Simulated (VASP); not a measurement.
# GaN: structure and properties in VASP, part 3 of 5

What structure does GaN take at this level, and what are its properties? The start is a computed cell from the Materials Project.

VASP 6.6.1; r2SCAN with rVV10; plane waves and PAW (Ga_d, N).

So far, gap on the k-mesh (eV): step 2 (full relaxation (r2SCAN + rVV10)) 2.13; step 3 (density, ELF and potential (r2SCAN + rVV10)) 2.13.

## 5. Density of states (r2SCAN + rVV10)

A density of states needs more k-points than a total energy; ISMEAR = -5 takes tetrahedra, and LORBIT projects the states on the PAW spheres. The mesh is finer than in the run before.

Contents of INCAR:

```
SYSTEM = GaN
PREC = Accurate
ENCUT = 520
EDIFF = 1E-06
NELM = 100
ISMEAR = -5
SIGMA = 0.05
LREAL = .FALSE.
ALGO = Normal
METAGGA = R2SCAN
LUSE_VDW = .TRUE.
IVDW_NL = 2
BPARAM = 11.95
CPARAM = 0.0093
LASPH = .TRUE.
NBANDS = 21
LORBIT = 11
LWAVE = .FALSE.
LCHARG = .FALSE.
KPAR = 2
NEDOS = 2001
```

Contents of POSCAR:

```
GaN
1.0
    0.0000000000      2.2479037018      2.2479037018
    2.2479037018      0.0000000000      2.2479037018
    2.2479037018      2.2479037018      0.0000000000
Ga N
1 1
Direct
    0.0000000000      0.0000000000      0.0000000000
    0.7500000000      0.7500000000      0.7500000000
```

Contents of KPOINTS:

```
Automatic mesh
0
Gamma
11 11 11
0 0 0
```

Potentials, in the order of the species: Ga_d and N (PBE family, release 64).

The run is started by

```console
$ mpirun -np 2 vasp_std
```

Output:

```text
[... set-up lines as in an earlier step ...]
 entering main loop
       N       E                     dE             d eps       ncg     rms          rms(c)
Total rVV10 correction in eV:      0.4612137    19.3421240
Total rVV10 correction in eV:      0.4612137    19.3421240
DAV:   1     0.939699207997E+02    0.93970E+02   -0.86594E+03  2824   0.157E+03
DAV:   2    -0.166678988504E+02   -0.11064E+03   -0.10136E+03  2428   0.339E+02
DAV:   3    -0.261752384761E+02   -0.95073E+01   -0.94169E+01  2743   0.719E+01
DAV:   4    -0.263034923769E+02   -0.12825E+00   -0.12820E+00  2665   0.882E+00
DAV:   5    -0.263045572239E+02   -0.10648E-02   -0.10648E-02  2768   0.787E-01    0.714E+00
Total rVV10 correction in eV:      0.4811107    19.3421251
Total rVV10 correction in eV:      0.4811107    19.3421251
DAV:   6    -0.213195852516E+02    0.49850E+01   -0.22591E+00  3458   0.313E+01    0.245E+00
Total rVV10 correction in eV:      0.4867823    19.3421250
Total rVV10 correction in eV:      0.4867823    19.3421250
DAV:   7    -0.213948552018E+02   -0.75270E-01   -0.40586E-01  2612   0.545E+00    0.174E+00
Total rVV10 correction in eV:      0.4923714    19.3421250
Total rVV10 correction in eV:      0.4923714    19.3421250
DAV:   8    -0.214028565658E+02   -0.80014E-02   -0.27911E-02  2951   0.347E+00    0.237E-01
Total rVV10 correction in eV:      0.4939537    19.3421250
Total rVV10 correction in eV:      0.4939537    19.3421250
DAV:   9    -0.214014269766E+02    0.14296E-02   -0.96019E-03  3183   0.209E+00    0.129E-01
Total rVV10 correction in eV:      0.4939471    19.3421250
Total rVV10 correction in eV:      0.4939471    19.3421250
DAV:  10    -0.214015123158E+02   -0.85339E-04   -0.65702E-04  2807   0.181E-01    0.132E-01
Total rVV10 correction in eV:      0.4938830    19.3421250
Total rVV10 correction in eV:      0.4938830    19.3421250
DAV:  11    -0.214015180831E+02   -0.57673E-05   -0.17476E-05  3547   0.699E-02    0.144E-01
Total rVV10 correction in eV:      0.4949865    19.3421250
Total rVV10 correction in eV:      0.4949865    19.3421250
DAV:  12    -0.214016381583E+02   -0.12008E-03   -0.23916E-03  2871   0.602E-01    0.230E-01
Total rVV10 correction in eV:      0.4945502    19.3421250
Total rVV10 correction in eV:      0.4945502    19.3421250
DAV:  13    -0.214015856762E+02    0.52482E-04   -0.45326E-04  2729   0.326E-01    0.112E-01
Total rVV10 correction in eV:      0.4943228    19.3421250
Total rVV10 correction in eV:      0.4943228    19.3421250
DAV:  14    -0.214015372528E+02    0.48423E-04   -0.11714E-04  2898   0.124E-01    0.506E-02
Total rVV10 correction in eV:      0.4942111    19.3421250
Total rVV10 correction in eV:      0.4942111    19.3421250
DAV:  15    -0.214015336840E+02    0.35687E-05   -0.46745E-05  3090   0.655E-02    0.212E-02
Total rVV10 correction in eV:      0.4941536    19.3421250
Total rVV10 correction in eV:      0.4941536    19.3421250
DAV:  16    -0.214015339794E+02   -0.29537E-06   -0.72307E-06  3219   0.332E-02
Total rVV10 correction in eV:      0.4941542    19.3421250
Total rVV10 correction in eV:      0.4941542    19.3421250
Total rVV10 correction in eV:      0.4941343    19.3421250
Total rVV10 correction in eV:      0.4941343    19.3421250
   1 F= -.21401534E+02 E0= -.21401534E+02  d E =0.000000E+00
```

It took 34 s on 2 MPI ranks of Intel Xeon 6975P-C (Granite Rapids), shared host; peak memory 0.43 GiB; 65 s of CPU time.

From OUTCAR (step 5):

```text
   k-points           NKPTS =     56   k-points in BZ     NKDIM =     56   number of bands    NBANDS=     21

   NELECT =      18.0000    total number of electrons

 E-fermi :   5.1021

 k-point     1 :       0.0000    0.0000    0.0000
  band No.  band energies     occupation
    ...
      5      -8.3710      2.00000
      6      -8.3710      2.00000
      7       5.0831      2.00000
      8       5.0831      2.00000
      9       5.0831      2.00000
     10       7.2180      0.00000
     11      16.1196      0.00000
     12      16.1197      0.00000
     13      16.1197      0.00000
     14      23.6724      0.00000
    ...

  Total        0.0114419      0.0114419      0.0114419      0.0000000      0.0000000     -0.0000000
  in kB        0.8069513      0.8069513      0.8069513      0.0000000      0.0000000     -0.0000000
  external PRESSURE =       0.8069513 kB  Pullay stress =       0.0000000 kB

  FREE ENERGIE OF THE ION-ELECTRON SYSTEM (eV)
  ---------------------------------------------------
  free  energy   TOTEN  =       -21.4015339794 eV

  energy  without entropy=      -21.4015339794  energy(sigma->0) =      -21.40153398

[... 7 parts as in an earlier step ...]

[... 10 further parts left out ...]
```

This step gave:

```
irreducible k-points           : 56
Fermi energy                   : 5.102 eV
pressure                       : 0.08070 GPa
gap on the k-mesh              : 2.135 eV
least direct gap on the k-mesh : 2.135 eV
```

The density of states has structure finer than the step of the table below, so its rows give means over 1 eV, whole bins alone (the curve runs from -12.0 to 10.1 eV). Peaks (eV: height): total -11.9: 1.94, -6.0: 2.64, -1.3: 1.40, 8.2: 2.33; N p -6.0: 0.764, -1.1: 0.743, 6.7: 0.154, 8.2: 0.582; Ga p -4.1: 0.158, -2.5: 0.235, 5.6: 0.109, 8.3: 0.179; Ga d -11.9: 1.14, 8.2: 0.163; Ga s -6.0: 0.903, 8.2: 0.638.

States under -12.0 eV and over 10.1 eV are left out. Density of states against energy, zero at the valence-band top; means over each step; values in states/eV/cell:

| energy (eV) | total | N p | Ga p | Ga d | Ga s | N s |
| --- | --- | --- | --- | --- | --- | --- |
| -8 | 0 | 0 | 0 | 0 | 0 | 0 |
| -7 | 0.183 | 0.0493 | 0.0180 | 0.00289 | 0.0449 | 0.00260 |
| -6 | 1.12 | 0.320 | 0.0624 | 0.0367 | 0.340 | 0.0267 |
| -5 | 0.351 | 0.101 | 0.0240 | 0.0248 | 0.0749 | 0.0247 |
| -4 | 0.693 | 0.248 | 0.110 | 0.0369 | 0.0501 | 0.0181 |
| -3 | 1.08 | 0.451 | 0.185 | 0.0532 | 0.0446 | 0.0143 |
| -2 | 1.33 | 0.634 | 0.212 | 0.0833 | 0.0258 | 0.00911 |
| -1 | 1.08 | 0.582 | 0.134 | 0.0956 | 0.00846 | 0.00371 |
| 0 | 0.158 | 0.0923 | 0.0117 | 0.0193 | 4.5e-4 | 2.5e-4 |
| 1 | 0 | 0 | 0 | 0 | 0 | 0 |
| 2 | 6.0e-4 | 4.8e-5 | 0 | 0 | 1.4e-4 | 1.7e-4 |
| 3 | 0.0236 | 0.00378 | 7.1e-4 | 1.9e-4 | 0.00458 | 0.00585 |
| 4 | 0.137 | 0.0190 | 0.0164 | 0.00759 | 0.0141 | 0.0207 |
| 5 | 0.532 | 0.0763 | 0.0743 | 0.0313 | 0.0549 | 0.0637 |
| 6 | 0.836 | 0.127 | 0.106 | 0.0585 | 0.115 | 0.0795 |
| 7 | 0.482 | 0.0846 | 0.0562 | 0.0445 | 0.0652 | 0.0295 |
| 8 | 1.20 | 0.288 | 0.0911 | 0.0861 | 0.320 | 0.0193 |
| 9 | 0.696 | 0.164 | 0.107 | 0.0443 | 0.137 | 0.00455 |

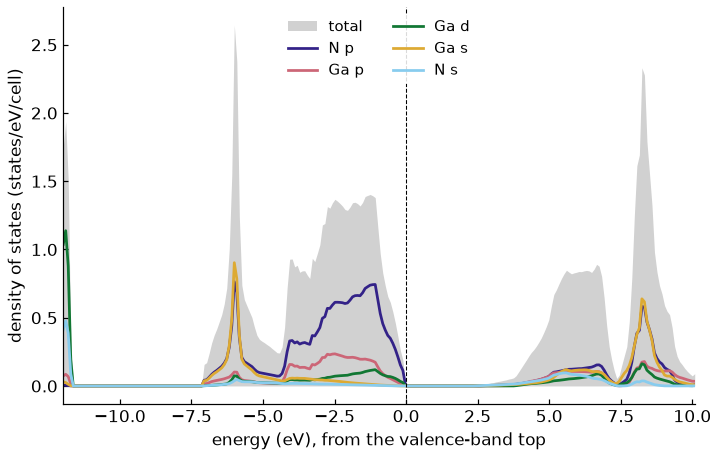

Density of states, plotted against energy.

The gap on this mesh is 2.13 eV. In the top eV of the valence band the largest shares in the PAW spheres are N p 56 %, Ga d 11 % and Ga p 10 %; in the lowest eV of the conduction band, N s 27 %, Ga s 21 % and N p 13 %. The rest lies in smaller channels or between the spheres.

## 6. Electric field gradients (r2SCAN + rVV10)

Field gradients probe how far the charge around each nucleus departs from cubic symmetry; LASPH keeps the non-spherical terms inside the spheres.

Contents of INCAR:

```
SYSTEM = GaN
PREC = Accurate
ENCUT = 520
EDIFF = 1E-07
NELM = 100
ISMEAR = 0
SIGMA = 0.05
LREAL = .FALSE.
ALGO = Normal
METAGGA = R2SCAN
LUSE_VDW = .TRUE.
IVDW_NL = 2
BPARAM = 11.95
CPARAM = 0.0093
LASPH = .TRUE.
NBANDS = 15
LORBIT = 11
LWAVE = .FALSE.
LCHARG = .FALSE.
KPAR = 2
LEFG = .TRUE.
```

POSCAR is that of step 5.

Contents of KPOINTS:

```
Automatic mesh
0
Gamma
7 7 7
0 0 0
```

The run is started by

```console
$ mpirun -np 2 vasp_std
```

Output:

```text
[... set-up lines as in an earlier step ...]
 entering main loop
       N       E                     dE             d eps       ncg     rms          rms(c)
Total rVV10 correction in eV:      0.4612137    19.3421240
Total rVV10 correction in eV:      0.4612137    19.3421240
DAV:   1     0.679810323033E+02    0.67981E+02   -0.98605E+03   688   0.214E+03
DAV:   2    -0.211267581583E+02   -0.89108E+02   -0.84059E+02   705   0.346E+02
DAV:   3    -0.262414260068E+02   -0.51147E+01   -0.50993E+01   656   0.717E+01
DAV:   4    -0.263035965685E+02   -0.62171E-01   -0.62165E-01   807   0.831E+00
DAV:   5    -0.263043936618E+02   -0.79709E-03   -0.79709E-03   684   0.849E-01    0.714E+00
Total rVV10 correction in eV:      0.4811139    19.3421251
Total rVV10 correction in eV:      0.4811139    19.3421251
DAV:   6    -0.213196582423E+02    0.49847E+01   -0.36964E+00   893   0.438E+01    0.248E+00
Total rVV10 correction in eV:      0.4867887    19.3421250
Total rVV10 correction in eV:      0.4867887    19.3421250
DAV:   7    -0.213923250484E+02   -0.72667E-01   -0.43463E-01   656   0.743E+00    0.173E+00
Total rVV10 correction in eV:      0.4925656    19.3421250
Total rVV10 correction in eV:      0.4925656    19.3421250
DAV:   8    -0.214015391994E+02   -0.92142E-02   -0.36286E-02   788   0.507E+00    0.222E-01
Total rVV10 correction in eV:      0.4939862    19.3421250
Total rVV10 correction in eV:      0.4939862    19.3421250
DAV:   9    -0.214002670251E+02    0.12722E-02   -0.12312E-02   895   0.295E+00    0.140E-01
Total rVV10 correction in eV:      0.4939951    19.3421250
Total rVV10 correction in eV:      0.4939951    19.3421250
DAV:  10    -0.214003818754E+02   -0.11485E-03   -0.85105E-04   670   0.270E-01    0.150E-01
Total rVV10 correction in eV:      0.4939567    19.3421250
Total rVV10 correction in eV:      0.4939567    19.3421250
DAV:  11    -0.214004823668E+02   -0.10049E-03   -0.10378E-04   967   0.309E-01    0.124E-01
Total rVV10 correction in eV:      0.4939396    19.3421250
Total rVV10 correction in eV:      0.4939396    19.3421250
DAV:  12    -0.214004276493E+02    0.54717E-04   -0.12266E-04   698   0.120E-01    0.624E-02
Total rVV10 correction in eV:      0.4939514    19.3421250
Total rVV10 correction in eV:      0.4939514    19.3421250
DAV:  13    -0.214004234338E+02    0.42156E-05   -0.77966E-06   733   0.313E-02    0.591E-02
Total rVV10 correction in eV:      0.4939821    19.3421250
Total rVV10 correction in eV:      0.4939821    19.3421250
DAV:  14    -0.214004123200E+02    0.11114E-04   -0.41162E-06   915   0.504E-02    0.505E-02
Total rVV10 correction in eV:      0.4941031    19.3421250
Total rVV10 correction in eV:      0.4941031    19.3421250
DAV:  15    -0.214003859598E+02    0.26360E-04   -0.46169E-05   877   0.152E-01    0.204E-02
Total rVV10 correction in eV:      0.4941398    19.3421250
Total rVV10 correction in eV:      0.4941398    19.3421250
DAV:  16    -0.214003809875E+02    0.49723E-05   -0.13779E-05   810   0.497E-02    0.967E-03
Total rVV10 correction in eV:      0.4941537    19.3421250
Total rVV10 correction in eV:      0.4941537    19.3421250
DAV:  17    -0.214003795812E+02    0.14064E-05   -0.16099E-06   797   0.156E-02    0.551E-03
Total rVV10 correction in eV:      0.4941629    19.3421250
Total rVV10 correction in eV:      0.4941629    19.3421250
DAV:  18    -0.214003795288E+02    0.52371E-07   -0.11590E-07   456   0.691E-03
Total rVV10 correction in eV:      0.4941661    19.3421250
Total rVV10 correction in eV:      0.4941661    19.3421250
Total rVV10 correction in eV:      0.4941743    19.3421250
Total rVV10 correction in eV:      0.4941743    19.3421250
ion   1
     0.0000000    -0.0000000    -0.0000000    -0.0000000    -0.0000000    -0.0000000
     0.0000481    -0.0000000    -0.0000000    -0.0000000    -0.0000000    -0.0000000
     0.0000628    -0.0000000    -0.0000000    -0.0000000    -0.0000000    -0.0000000
     0.0000820    -0.0000000    -0.0000000    -0.0000000    -0.0000000    -0.0000000
     0.0001070    -0.0000000    -0.0000000    -0.0000000    -0.0000000    -0.0000000

     0.0000000    -0.0000000    -0.0000000    -0.0000000    -0.0000000    -0.0000000
     0.0000481    -0.0000000    -0.0000000    -0.0000000    -0.0000000    -0.0000000
     0.0000628    -0.0000000    -0.0000000    -0.0000000    -0.0000000    -0.0000000
     0.0000820    -0.0000000    -0.0000000    -0.0000000    -0.0000000    -0.0000000
     0.0001070    -0.0000000    -0.0000000    -0.0000000    -0.0000000    -0.0000000

ion   2
     0.0000000    -0.0000000     0.0000000     0.0000000     0.0000000     0.0000000
     0.0000281    -0.0000000     0.0000000     0.0000000     0.0000000     0.0000000
     0.0000381    -0.0000000     0.0000000     0.0000000     0.0000000     0.0000000
     0.0000517    -0.0000000     0.0000000     0.0000000     0.0000000     0.0000000
     0.0000701    -0.0000000     0.0000000     0.0000000     0.0000000     0.0000000

     0.0000000    -0.0000000     0.0000000     0.0000000     0.0000000     0.0000000
     0.0000281    -0.0000000     0.0000000     0.0000000     0.0000000     0.0000000
     0.0000381    -0.0000000     0.0000000     0.0000000     0.0000000     0.0000000
     0.0000517    -0.0000000     0.0000000     0.0000000     0.0000000     0.0000000
     0.0000701    -0.0000000     0.0000000     0.0000000     0.0000000     0.0000000

   1 F= -.21400380E+02 E0= -.21400380E+02  d E =-.125309E-17
```

It took 25 s on 2 MPI ranks; peak memory 0.4 GiB; 48 s of CPU time.

Parts of OUTCAR (step 6):

```text
   NELECT =      18.0000    total number of electrons

 E-fermi :   5.3727

 k-point     1 :       0.0000    0.0000    0.0000
  band No.  band energies     occupation
    ...
      5      -8.3717      2.00000
      6      -8.3717      2.00000
      7       5.0859      2.00000
      8       5.0859      2.00000
      9       5.0859      2.00000
     10       7.2191      0.00000
     11      16.1195      0.00000
     12      16.1196      0.00000
     13      16.1196      0.00000
     14      23.6719      0.00000
    ...

  Total        0.0091949      0.0091949      0.0091949      0.0000000     -0.0000000      0.0000000
  in kB        0.6484742      0.6484742      0.6484742      0.0000000     -0.0000000      0.0000000
  external PRESSURE =       0.6484742 kB  Pullay stress =       0.0000000 kB

  FREE ENERGIE OF THE ION-ELECTRON SYSTEM (eV)
  ---------------------------------------------------
  free  energy   TOTEN  =       -21.4003795288 eV

  energy  without entropy=      -21.4003795288  energy(sigma->0) =      -21.40037953

 Electric field gradients after diagonalization (V/A^2)
 (convention: |V_zz| > |V_xx| > |V_yy|)
----------------------------------------------------------------------
 ion       V_xx      V_yy      V_zz     asymmetry (V_yy - V_xx)/ V_zz
----------------------------------------------------------------------
   1       0.003     0.003    -0.005       0.000
   2      -0.002    -0.002     0.004       0.000
----------------------------------------------------------------------

[... 9 parts as in an earlier step ...]

[... 9 further parts left out ...]
```

This step gave:

```
SCF cycles                     : 18
bands                          : 15
irreducible k-points           : 20
Fermi energy                   : 5.373 eV
pressure                       : 0.06485 GPa
gap on the k-mesh              : 2.133 eV
least direct gap on the k-mesh : 2.133 eV
```

Electric field gradients, by row:

```csv
atom,Vxx (V/Å²),Vyy (V/Å²),Vzz (V/Å²),asymmetry
Ga1,0.003,0.003,-0.005,-
N2,-0.002,-0.002,0.004,-
```

All gradients vanish within the noise.

The run ends at a pressure of 0.06 GPa.

## 7. Volume scan with r2SCAN + rVV10

An equation of state needs energies on both sides of the minimum, all on one mesh and cutoff.

Changes to INCAR since step 6:

```diff
@@ -3,3 +3,3 @@
 ENCUT = 520
-EDIFF = 1E-07
+EDIFF = 1E-06
 NELM = 100
@@ -20,2 +20,2 @@
 KPAR = 2
-LEFG = .TRUE.
+ISIF = 2
```

Contents of POSCAR:

```
GaN
1.0
    0.0000000000      2.2020152400      2.2020152400
    2.2020152400      0.0000000000      2.2020152400
    2.2020152400      2.2020152400      0.0000000000
Ga N
1 1
Direct
    0.0000000000      0.0000000000      0.0000000000
    0.7500000000      0.7500000000      0.7500000000
```

KPOINTS is that of step 6.

The run is started by

```console
$ mpirun -np 2 vasp_std
```

Output:

```text
[... set-up lines as in an earlier step ...]
 entering main loop
       N       E                     dE             d eps       ncg     rms          rms(c)
Total rVV10 correction in eV:      0.4487010    19.3421240
Total rVV10 correction in eV:      0.4487010    19.3421240
DAV:   1     0.776672511073E+02    0.77667E+02   -0.96229E+03   648   0.224E+03
DAV:   2    -0.198323967248E+02   -0.97500E+02   -0.91595E+02   698   0.366E+02
DAV:   3    -0.262376291635E+02   -0.64052E+01   -0.63826E+01   649   0.800E+01
DAV:   4    -0.263175917625E+02   -0.79963E-01   -0.79952E-01   768   0.972E+00
DAV:   5    -0.263186895338E+02   -0.10978E-02   -0.10978E-02   685   0.101E+00    0.739E+00
Total rVV10 correction in eV:      0.4689973    19.3421244
Total rVV10 correction in eV:      0.4689973    19.3421244
DAV:   6    -0.212681024952E+02    0.50506E+01   -0.36950E+00   893   0.458E+01    0.254E+00
Total rVV10 correction in eV:      0.4753740    19.3421244
Total rVV10 correction in eV:      0.4753740    19.3421244
DAV:   7    -0.213348040985E+02   -0.66702E-01   -0.51111E-01   656   0.767E+00    0.178E+00
Total rVV10 correction in eV:      0.4804549    19.3421244
Total rVV10 correction in eV:      0.4804549    19.3421244
DAV:   8    -0.213432125775E+02   -0.84085E-02   -0.32649E-02   813   0.509E+00    0.262E-01
Total rVV10 correction in eV:      0.4822919    19.3421244
Total rVV10 correction in eV:      0.4822919    19.3421244
DAV:   9    -0.213422260681E+02    0.98651E-03   -0.11357E-02   875   0.276E+00    0.134E-01
Total rVV10 correction in eV:      0.4822680    19.3421244
Total rVV10 correction in eV:      0.4822680    19.3421244
DAV:  10    -0.213423000370E+02   -0.73969E-04   -0.73045E-04   705   0.263E-01    0.122E-01
Total rVV10 correction in eV:      0.4823568    19.3421244
Total rVV10 correction in eV:      0.4823568    19.3421244
DAV:  11    -0.213422950524E+02    0.49847E-05   -0.14041E-04   706   0.147E-01    0.925E-02
Total rVV10 correction in eV:      0.4825482    19.3421244
Total rVV10 correction in eV:      0.4825482    19.3421244
DAV:  12    -0.213423023772E+02   -0.73248E-05   -0.80764E-05   727   0.115E-01    0.396E-02
Total rVV10 correction in eV:      0.4825129    19.3421244
Total rVV10 correction in eV:      0.4825129    19.3421244
DAV:  13    -0.213422959567E+02    0.64204E-05   -0.36383E-06   712   0.443E-02    0.227E-02
Total rVV10 correction in eV:      0.4824569    19.3421244
Total rVV10 correction in eV:      0.4824569    19.3421244
DAV:  14    -0.213422948887E+02    0.10681E-05   -0.92257E-06   854   0.568E-02    0.658E-03
Total rVV10 correction in eV:      0.4824428    19.3421244
Total rVV10 correction in eV:      0.4824428    19.3421244
DAV:  15    -0.213422951315E+02   -0.24285E-06   -0.16936E-06   507   0.153E-02
Total rVV10 correction in eV:      0.4824447    19.3421244
Total rVV10 correction in eV:      0.4824447    19.3421244
Total rVV10 correction in eV:      0.4824391    19.3421244
Total rVV10 correction in eV:      0.4824391    19.3421244
   1 F= -.21342295E+02 E0= -.21342295E+02  d E =-.670948E-20
```

The job ended after 21 s (2 MPI ranks; peak memory 0.39 GiB; 40 s of CPU time).

OUTCAR, selected parts (step 7):

```text
   ENCUT  =  520.0 eV  38.22 Ry    6.18 a.u.   5.79  5.79  5.79*2*pi/ulx,y,z

   NELECT =      18.0000    total number of electrons

 E-fermi :   6.0966

 k-point     1 :       0.0000    0.0000    0.0000
  band No.  band energies     occupation
    ...
      5      -7.6639      2.00000
      6      -7.6639      2.00000
      7       5.7878      2.00000
      8       5.7878      2.00000
      9       5.7878      2.00000
     10       8.3329      0.00000
     11      17.2300      0.00000
     12      17.2301      0.00000
     13      17.2301      0.00000
     14      25.2428      0.00000
    ...

  Total        1.8800114      1.8800114      1.8800114      0.0000000      0.0000000      0.0000000
  in kB      141.0522782    141.0522782    141.0522782      0.0000000      0.0000000      0.0000000
  external PRESSURE =     141.0522782 kB  Pullay stress =       0.0000000 kB

 POSITION                                       TOTAL-FORCE (eV/Angst)
 -----------------------------------------------------------------------------------
      0.00000      0.00000      0.00000         0.000000      0.000000      0.000000
      3.30302      3.30302      3.30302        -0.000000     -0.000000     -0.000000
 -----------------------------------------------------------------------------------
    total drift:                               -0.000007     -0.000007     -0.000007

  FREE ENERGIE OF THE ION-ELECTRON SYSTEM (eV)
  ---------------------------------------------------
  free  energy   TOTEN  =       -21.3422951315 eV

  energy  without entropy=      -21.3422951315  energy(sigma->0) =      -21.34229513

[... 4 parts as in an earlier step ...]

[... 12 further parts left out ...]
```

The scan keeps the cell's shape and the fractional positions fixed.

A gap read on the k-mesh alone can miss the band edges.

This step gave:

```yaml
scf_cycles: 15
free_energy_toten: -21.34 eV
fermi_energy: 6.097 eV
pressure: 14.11 GPa
gap_on_the_k_mesh: 2.545 eV
least_direct_gap_on_the_k_mesh: 2.545 eV
```

The pressure here is 14.11 GPa.

(Part 3 of 5 ends here.)

[Lines on the potential files, build, host, timing and source positions are cut from VASP's logs without a mark.]

[Logs are printed without paths, hosts, clocks, repeated set-up lines and the standing remarks that a program may print on its own settings, such as how far it seeks lower states.]

[Hosts, paths, dates, database ids (printed as entryN), source tags and the programs' standing remarks are cut or masked in the printed files.]

[A measured line is paired with the nearest computed mode of its activity, which favours agreement.]

[In band tables of VASP the shares of atoms and orbitals are scaled to a sum of 1 inside the atoms' spheres.]
